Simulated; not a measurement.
# Angle-resolved view of monolayer HfNCl, strain +1 %, part 2 of 2

Wanted: the bands by layer, the work function or ionisation potential, and valence spectra of monolayer HfNCl, strain +1 %. Spin–orbit coupling is left out of the bands unless a step names it.

DFT, PBEsol, plane-wave PAW, scalar-relativistic; PAW set soft_1.

So far, gap on the k-mesh (eV): step 2 (relaxation) 2.34.

## (3) Layer-resolved bands, DOS and potential (continued)

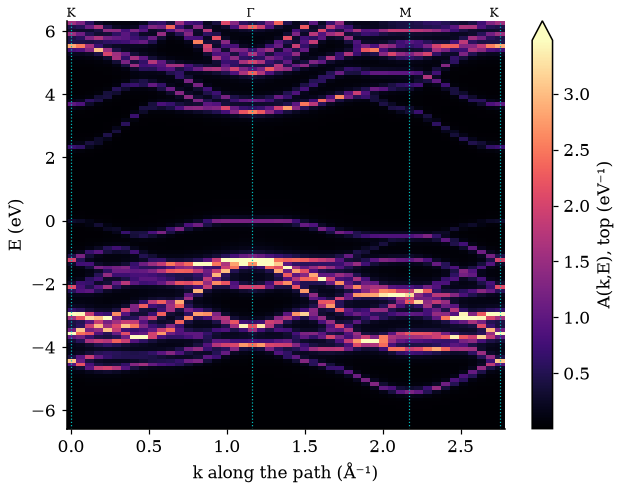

A(k,E), top over k along the path and E. Zero: valence-band maximum.

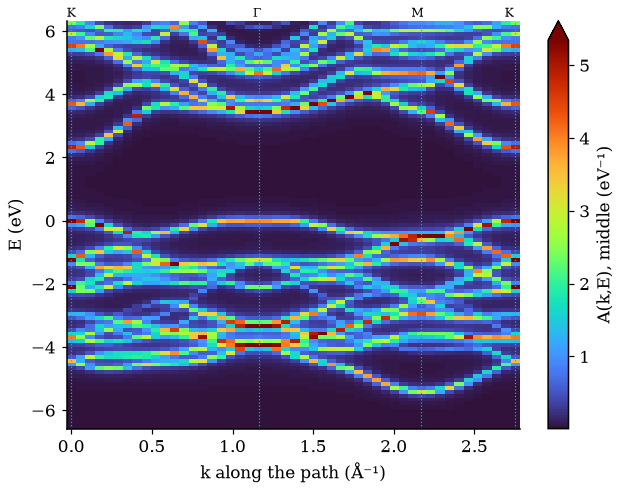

A(k,E), middle over k along the path and E. Zero: valence-band maximum.

Peaks of A(k,E) at the labelled points: for each region the eleven nearest the zero at most, each over 6 % of that point's highest, and the highest may be left out; weight and spread sum the levels within three half widths or 0.3 eV, so near peaks share levels. Peaks of the spectral function, the first 40 of 98 rows:

| point | weight on | E (eV) | A (1/eV) | weight near the peak | rms spread of levels (eV) |
| --- | --- | --- | --- | --- | --- |
| K | total | -4.46 | 12.82 | 2 | 0 |
| K | total | -3.72 | 7.478 | 3 | 0.082 |
| K | total | -3.56 | 13.04 | 3 | 0.082 |
| K | total | -3 | 8.901 | 2 | 0.035 |
| K | total | -2.96 | 8.918 | 2 | 0.035 |
| K | total | -2.12 | 12.81 | 2 | 0 |
| K | total | -1.22 | 12.57 | 2 | 0 |
| K | total | -0.02 | 6.367 | 1 | 0 |
| K | total | 2.34 | 6.189 | 1 | 0 |
| K | total | 3.68 | 6.325 | 1 | 0 |
| K | total | 5.5 | 12.87 | 2 | 0 |
| K | top | -4.46 | 4.051 | 0.633 | 0 |
| K | top | -3.56 | 5.647 | 0.969 | 0.045 |
| K | top | -3 | 3.852 | 0.865 | 0.035 |
| K | top | -2.96 | 3.798 | 0.865 | 0.035 |
| K | top | -2.12 | 2.533 | 0.394 | 0 |
| K | top | -1.22 | 2.29 | 0.364 | 0 |
| K | top | 2.34 | 0.681 | 0.11 | 0 |
| K | top | 3.68 | 0.984 | 0.155 | 0 |
| K | top | 5.5 | 3.568 | 0.555 | 0 |
| K | top | 5.88 | 1.724 | 0.255 | 0 |
| K | top | 6.24 | 1.868 | 0.284 | 0 |
| K | middle | -4.46 | 4.649 | 0.725 | 0 |
| K | middle | -3.72 | 5.535 | 1.052 | 0.068 |
| K | middle | -3.56 | 1.725 | 1.052 | 0.068 |
| K | middle | -2.96 | 1.289 | 0.263 | 0.035 |
| K | middle | -2.12 | 7.691 | 1.205 | 0 |
| K | middle | -1.22 | 7.873 | 1.254 | 0 |
| K | middle | -0.02 | 5.743 | 0.904 | 0 |
| K | middle | 2.34 | 4.753 | 0.769 | 0 |
| K | middle | 3.68 | 4.259 | 0.674 | 0 |
| K | middle | 5.5 | 5.658 | 0.878 | 0 |
| K | middle | 5.88 | 3.229 | 0.481 | 0 |
| Γ | total | -3.9 | 18.84 | 3 | 0.001 |
| Γ | total | -3.38 | 8.885 | 3 | 0.051 |
| Γ | total | -3.3 | 13.7 | 3 | 0.051 |
| Γ | total | -2.1 | 6.475 | 1 | 0 |
| Γ | total | -1.28 | 17.62 | 4 | 0.034 |
| Γ | total | -1.24 | 17.63 | 4 | 0.034 |
| Γ | total | 0 | 6.324 | 1 | 0 |

The DOS has structure finer than the step of the table below, so its rows give means over 2 eV, whole bins alone (the curve runs from -16.8 to 5.80 eV). Peaks (eV: height): total -10.7: 109; Hf 4f -10.7: 108; Cl 3p -3.7: 5.05, -3.1: 4.34, -1.4: 3.83, -0.4: 0.941; N 2p -3.7: 2.87, -3.1: 2.12, -1.4: 2.93, -0.4: 3.31; Hf 5d 3.6: 3.35, 4.2: 3.02, 4.8: 3.15, 5.5: 3.85.

* holds the states left over by the projection beside any projected weight of its own. The DOS by E, zero at the valence-band maximum; means over each step; 7 of 9 lines; values in states/eV/cell:

| E (eV) | total | Hf 4f | Cl 3p | N 2p | Hf 5d | N 2s | Hf 6s |
| --- | --- | --- | --- | --- | --- | --- | --- |
| -14 | 2.28 | 0.0124 | 0.00807 | 0.00927 | 0.125 | 0.195 | 0.164 |
| -12 | 1.73 | 0.147 | 0.00316 | 0.00622 | 0.324 | 1.09 | 0.0760 |
| -10 | 14.0 | 13.8 | 0.00662 | 0.0451 | 0.0376 | 0.0716 | 0.0110 |
| -8 | 0 | 0 | 0 | 0 | 0 | 0 | 0 |
| -6 | 0.278 | 0.00105 | 0.0688 | 0.100 | 0.0724 | 4.4e-4 | 0.0307 |
| -4 | 5.13 | 0.0121 | 2.24 | 1.46 | 1.11 | 0.0375 | 0.152 |
| -2 | 5.08 | 0.0222 | 2.78 | 1.48 | 0.650 | 0.0235 | 0.0515 |
| 0 | 1.51 | 0.00935 | 0.253 | 1.00 | 0.194 | 0.00227 | 0.0114 |
| 2 | 0.232 | 2.6e-4 | 0.00867 | 0.0307 | 0.183 | 3.1e-4 | 0.00418 |
| 4 | 2.80 | 0.00234 | 0.122 | 0.245 | 2.18 | 0.0271 | 0.0754 |

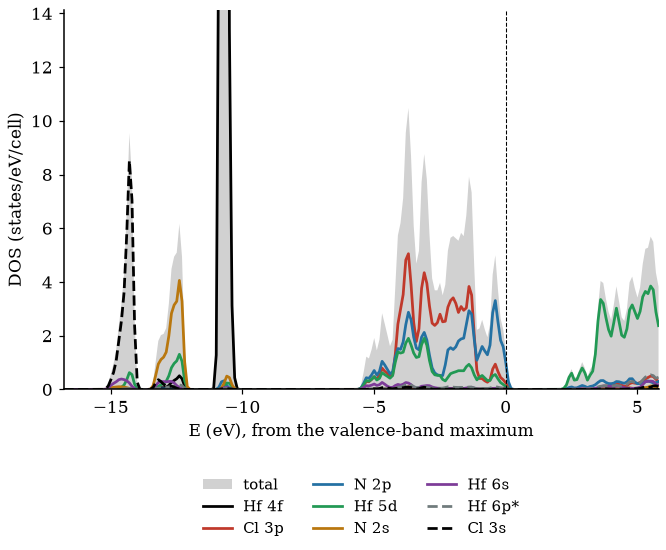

DOS, plotted against E. The peaks of deep states run off the scale.

Sums over each group's atoms; a table of it gives point samples, which can step over narrow peaks. The DOS of the group by E, zero at the valence-band maximum; 7 of 14 lines; values in states/eV:

| E (eV) | layer 2: Hf 4f | layer 3: Hf 4f | layer 1: Cl 3p | other layers: Cl 3p | layer 2: N 2p | layer 3: N 2p | layer 2: Hf 5d |
| --- | --- | --- | --- | --- | --- | --- | --- |
| -15.0 | 4.0e-4 | 4.0e-4 | 0.00141 | 0.00141 | 7.5e-4 | 7.5e-4 | 0.00139 |
| -12.5 | 0.193 | 0.193 | 0.00457 | 0.00457 | 0.00689 | 0.00689 | 0.526 |
| -10.0 | 0.00150 | 0.00150 | 5.1e-6 | 5.1e-6 | 5.7e-6 | 5.7e-6 | 5.8e-5 |
| -7.5 | 0 | 0 | 0 | 0 | 0 | 0 | 0 |
| -5.0 | 0.00326 | 0.00326 | 0.200 | 0.200 | 0.290 | 0.290 | 0.196 |
| -2.5 | 0.00515 | 0.00515 | 1.31 | 1.31 | 0.287 | 0.287 | 0.240 |
| 0.0 | 0.00373 | 0.00373 | 0.112 | 0.112 | 0.462 | 0.462 | 0.0536 |
| 2.5 | 3.1e-4 | 3.1e-4 | 0.0159 | 0.0159 | 0.0378 | 0.0378 | 0.243 |
| 5.0 | 0.00108 | 0.00108 | 0.120 | 0.120 | 0.124 | 0.124 | 1.42 |

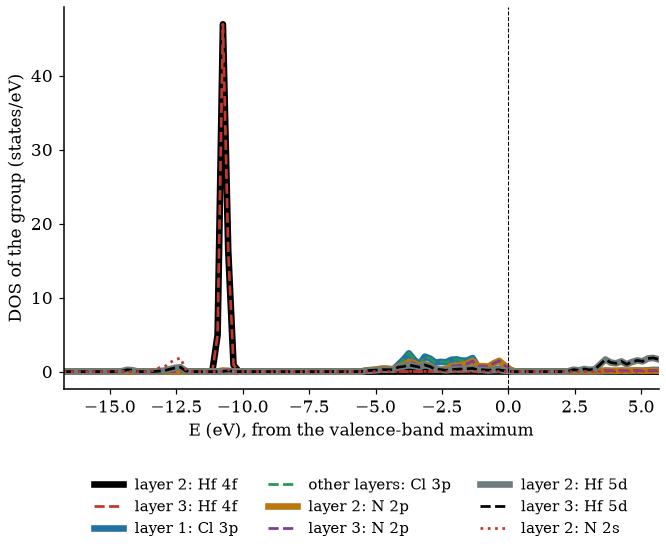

DOS of the group against E.

This run's widths, added to any smearing of the DOS itself: Gaussian 0.35 eV, Lorentzian 0.2 eV plus 0.05 an eV of depth. The intensity by binding energy, zero at the valence-band maximum; values in % of the maximum within 13 eV:

| binding energy (eV) | 21.2 eV | 150 eV | 600 eV | 1486.7 eV | 5414.7 eV |
| --- | --- | --- | --- | --- | --- |
| 0 | 21.3 | 2.53 | 0.414 | 0.457 | 1.18 |
| 2 | 84.6 | 13.3 | 1.74 | 1.73 | 4.25 |
| 4 | 80.2 | 11.7 | 1.78 | 2.14 | 6.80 |
| 6 | 3.74 | 1.26 | 0.797 | 0.827 | 1.15 |
| 8 | 0.869 | 2.38 | 2.21 | 2.22 | 2.39 |
| 10 | - | 28.5 | 28.3 | 28.3 | 28.6 |
| 12 | - | 12.0 | 10.2 | 10.5 | 13.0 |
| 14 | - | 8.40 | 2.96 | 3.89 | 14.4 |
| 16 | - | 1.49 | 0.769 | 0.889 | 2.27 |

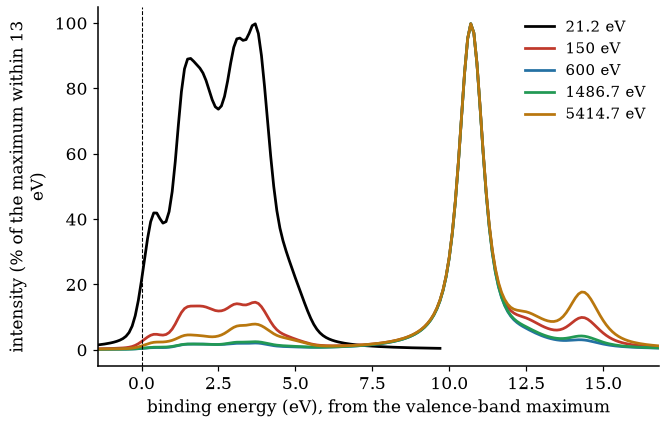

Intensity, plotted against binding energy.

Maxima picked by a test of local sharpness, so broad peaks and shoulders can be missing; peaks within 0.45 eV of a curve's cut are left out. Valence peaks, by row:

| photon energy (eV) | binding energy (eV) | height (% of the maximum within 13 eV) | main shell | its share (%) |
| --- | --- | --- | --- | --- |
| 21.2 | 3.671 | 100 | Cl 3p | 64.14 |
| 21.2 | 3.171 | 95.54 | Cl 3p | 65.71 |
| 21.2 | 1.571 | 89.31 | Cl 3p | 66.42 |
| 21.2 | 0.4215 | 42.2 | N 2p | 54.53 |
| 150 | 14.32 | 9.932 | Cl 3s | 82.66 |
| 150 | 10.72 | 100 | Hf 4f | 99.21 |
| 150 | 3.671 | 14.59 | Cl 3p | 83.46 |
| 150 | 3.122 | 14.11 | Cl 3p | 85.23 |
| 150 | 1.821 | 13.41 | Cl 3p | 85.98 |
| 600 | 10.72 | 100 | Hf 4f | 99.84 |
| 1487 | 14.27 | 4.241 | Cl 3s | 63.13 |
| 1487 | 10.72 | 100 | Hf 4f | 99.75 |
| 5415 | 14.32 | 17.75 | Cl 3s | 85.56 |
| 5415 | 10.72 | 100 | Hf 4f | 98.86 |
| 5415 | 3.671 | 7.885 | Hf 5d | 66.3 |

The planar mean, electrostatic potential oscillates, so the rows of the table below give means over windows of 1 Å about each position, cut where the curve ends. Its maxima inside the range that stand out by 2 % of the span (Å: eV): 8.4: -1.55, 10.6: 1.26, 12.8: -1.55. Its minima: 7.7: -4.25, 9.6: -12.4, 11.6: -12.4, 13.5: -4.25.

From the valence-band maximum. Planar mean, electrostatic potential against z; means over each step:

| z (Å) | planar mean, electrostatic potential (eV) |
| --- | --- |
| 0 | 6.73 |
| 1 | 6.73 |
| 2 | 6.73 |
| 3 | 6.73 |
| 4 | 6.73 |
| 5 | 6.72 |
| 6 | 6.42 |
| 7 | 0.806 |
| 8 | -3.04 |
| 9 | -7.34 |
| 10 | -7.13 |
| 11 | -4.43 |
| 12 | -9.17 |
| 13 | -2.88 |
| 14 | -1.07 |
| 15 | 6.08 |
| 16 | 6.71 |
| 17 | 6.73 |
| 18 | 6.73 |
| 19 | 6.73 |
| 20 | 6.73 |
| 21 | 6.73 |

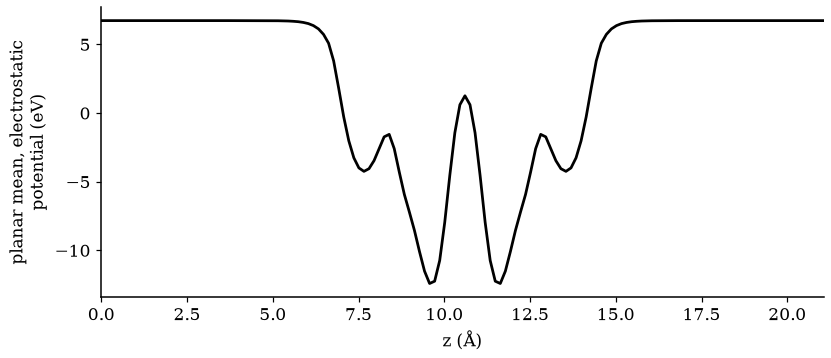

Planar mean, electrostatic potential, plotted against z.

The intensity has structure finer than the step of the table below, so its rows give means over 2 eV, whole bins alone (the curve runs from -16.8 to 1.40 eV). Peaks (eV: height): Cl K-beta -3.1: 100.0; Cl K-beta, E along x -2.7: 106; Cl K-beta, E along y -2.7: 106; Cl K-beta, E along z -3.6: 101, -1.8: 99.8; Cl L2,3 -14.3: 99.4.

Shapes are the site's partial DOS without matrix elements, which overweights lines from ligand s bands. The intensity by emission energy less the core level's binding energy, zero at the valence-band maximum; means over each step; 7 of 10 lines; values in % of the unpolarised maximum:

| emission energy less the core level's binding energy (eV) | Cl K-beta | Cl K-beta, E along x | Cl K-beta, E along y | Cl K-beta, E along z | Cl L2,3 | Hf L-beta5 | N K |
| --- | --- | --- | --- | --- | --- | --- | --- |
| -14 | 0.620 | 0.536 | 0.536 | 0.790 | 56.6 | 26.1 | 0.479 |
| -12 | 0.783 | 0.766 | 0.766 | 0.816 | 5.92 | 30.6 | 0.875 |
| -10 | 1.20 | 1.18 | 1.18 | 1.23 | 1.39 | 27.8 | 1.58 |
| -8 | 2.22 | 2.21 | 2.21 | 2.26 | 0.566 | 33.2 | 0.708 |
| -6 | 9.62 | 9.70 | 9.70 | 9.46 | 0.505 | 57.4 | 6.48 |
| -4 | 70.5 | 68.4 | 68.4 | 74.7 | 2.22 | 92.3 | 57.3 |
| -2 | 88.9 | 91.4 | 91.4 | 83.9 | 0.691 | 90.0 | 64.7 |
| 0 | 19.8 | 19.7 | 19.7 | 20.0 | 0.234 | 56.6 | 44.3 |

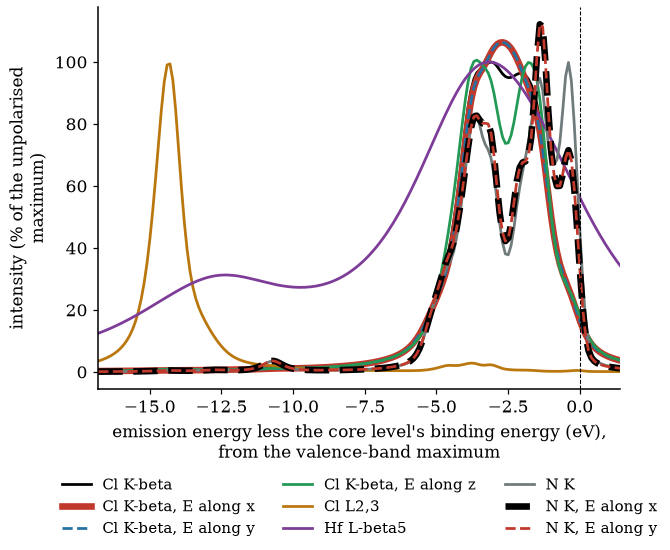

Intensity against emission energy less the core level's binding energy.

Recipe: projected DOS times atomic cross section and asymmetry factor (linear light, 10° from the polarisation), occupied states only, Fermi edge at 300 K, a Lorentzian width of 0.2 eV growing by 0.05 eV per eV of binding energy, and a resolution of 0.35 eV. Each atom is damped by exp[−depth/(λ cos θ)], θ = 75° from the normal, λ from the universal curve. Curves are cut 10 eV under the photon energy, above any shell that the free atom's threshold puts out of reach, or at the lower edge of the window: 9.7 eV at 21.2 eV, 16.8 eV at 150 eV, 16.8 eV at 600 eV, 16.8 eV at 1486.7 eV and 16.8 eV at 5414.7 eV. A star in tables and legends marks shells that hold the states left over by the projection (0.3 % of the filled ones), a stand-in for orbitals that the files don't project on. Matrix elements of the solid and inelastic losses aren't modelled, nor non-dipole terms, which matter above 3 keV.

How the area divides among the shells (%):

| shell | 21.2 eV | 150 eV | 600 eV | 1486.7 eV | 5414.7 eV |
| --- | --- | --- | --- | --- | --- |
| Cl 3s | 0.0 | 7.4 | 2.1 | 3.4 | 14.5 |
| Cl 3p | 62.0 | 20.7 | 3.1 | 2.2 | 2.2 |
| Hf 5d | 13.3 | 0.3 | 0.7 | 2.5 | 10.2 |
| Hf 4f | 0.0 | 65.3 | 93.0 | 90.7 | 69.0 |
| N 2s | 0.0 | 3.1 | 0.9 | 1.0 | 2.5 |
| N 2p | 24.7 | 3.2 | 0.2 | 0.1 | 0.0 |

Regions along c: top from 12.1 to 17.6 Å, middle from 9.1 to 12.1 Å. The top region's edge passes close to a layer, so the weights are only a guide.

States with weight above 0.08 nearest the zero at K of the zone, within the window kept, -5.4 to 6.3 eV (levels that the program groups as degenerate share a row):

| E (eV) | weight, total | weight, top | weight, middle |
| --- | --- | --- | --- |
| -4.46 | 2.00 | 0.63 | 0.72 |
| -3.73 | 1.00 | 0.07 | 0.85 |
| -3.55 | 2.00 | 0.90 | 0.20 |
| -3.02 | 1.00 | 0.44 | 0.11 |
| -2.95 | 1.00 | 0.42 | 0.15 |
| -2.12 | 2.00 | 0.39 | 1.21 |
| -1.22 | 2.00 | 0.36 | 1.25 |
| -0.02 | 1.00 | 0.04 | 0.90 |
| 2.33 | 1.00 | 0.11 | 0.77 |
| 3.68 | 1.00 | 0.15 | 0.67 |

States with weight above 0.08 nearest the zero at Γ of the zone, within the window kept, -5.4 to 6.3 eV (levels that the program groups as degenerate share a row):

| E (eV) | weight, total | weight, top | weight, middle |
| --- | --- | --- | --- |
| -3.91 | 1.00 | 0.27 | 0.46 |
| -3.91 | 2.00 | 0.26 | 1.47 |
| -3.40 | 1.00 | 0.41 | 0.18 |
| -3.29 | 2.00 | 0.30 | 1.37 |
| -2.10 | 1.00 | 0.31 | 0.37 |
| -1.30 | 2.00 | 0.79 | 0.42 |
| -1.23 | 2.00 | 0.84 | 0.32 |
| -0.01 | 1.00 | 0.19 | 0.61 |
| 3.46 | 2.00 | 0.45 | 1.08 |
| 3.83 | 1.00 | 0.18 | 0.63 |

States with weight above 0.08 nearest the zero at M of the zone, within the window kept, -5.4 to 6.3 eV (levels that the program groups as degenerate share a row):

| E (eV) | weight, total | weight, top | weight, middle |
| --- | --- | --- | --- |
| -3.58 | 1.00 | 0.32 | 0.35 |
| -2.97 | 1.00 | 0.15 | 0.70 |
| -2.55 | 1.00 | 0.39 | 0.21 |
| -2.51 | 1.00 | 0.18 | 0.64 |
| -2.36 | 1.00 | 0.48 | 0.04 |
| -2.18 | 1.00 | 0.38 | 0.23 |
| -1.21 | 1.00 | 0.19 | 0.62 |
| -0.57 | 1.00 | 0.04 | 0.91 |
| -0.47 | 1.00 | 0.15 | 0.69 |
| 3.49 | 1.00 | 0.12 | 0.76 |

The largest force component on a free atom is 0.067 eV/Å. The relaxation held a dispersion term that this run leaves out, so the two needn't agree; the term doesn't enter the levels.

## (4) Results

| Item | Value |
| --- | --- |
| ionisation potential | 6.73 eV |
| electron affinity (Kohn–Sham) | 4.40 eV |
| Hf 5d centre of the filled part above −10 eV, from the plotted curve, layer 3 | -2.96 eV |

**Reading.** The valence top of monolayer HfNCl, strain +1 % lies 6.73 eV below the vacuum and the lowest empty level 4.40 eV. The gap on the path is nearly direct (the least direct gap, at K, is within 0.03 eV). At 21.2 eV the valence spectrum has its highest listed peaks within 9.25 eV at 0.4 eV (N 2p), 1.6 eV (Cl 3p), 3.2 eV (Cl 3p) and 3.7 eV (Cl 3p). At 1486.7 eV the valence spectrum has its highest listed peak within 13 eV at 10.7 eV (Hf 4f). The shell named is the one with most of the intensity, cross sections included, not always the one with most states there. In the main run, from 1486.7 eV towards hard X-rays the Cl 3s share grows by 11 points, as its cross section falls more slowly with photon energy than those of the shells it gains on. The structure comes from a computed Materials Project entry, not from a measurement. The strain counts from the parent's lattice, not from this functional's own. Semilocal functionals put filled localised shells such as Hf 4f too near the top of the filled states. Spin–orbit coupling is left out, which matters for the heavy atoms here. The affinity uses the Kohn–Sham gap, which is too small, so the true affinity is lower and the true ionisation potential usually higher.

Wall times of the underlying runs (HfNCl, 6 atoms, cutoff 420 eV), all on 4 threads of Intel Xeon at 2.50GHz (Skylake/Cascade Lake), shared host:

| run | level | k-mesh | wall time |
| --- | --- | --- | --- |
| relaxation of atoms | PBEsol+D3(BJ) | 6×6×1 | 23 s |
| SCF, states at listed k-points and DOS | PBEsol | 12×12×1 | 26 s |

[Hosts, paths, dates, database ids (printed as entryN), source tags and the programs' standing remarks are cut or masked in the printed files.]

[Maps of the electrostatic potential energy from the program leave out the sawtooth potential of an applied field or a dipole correction, so their vacuum need not be flat; work functions include it.]
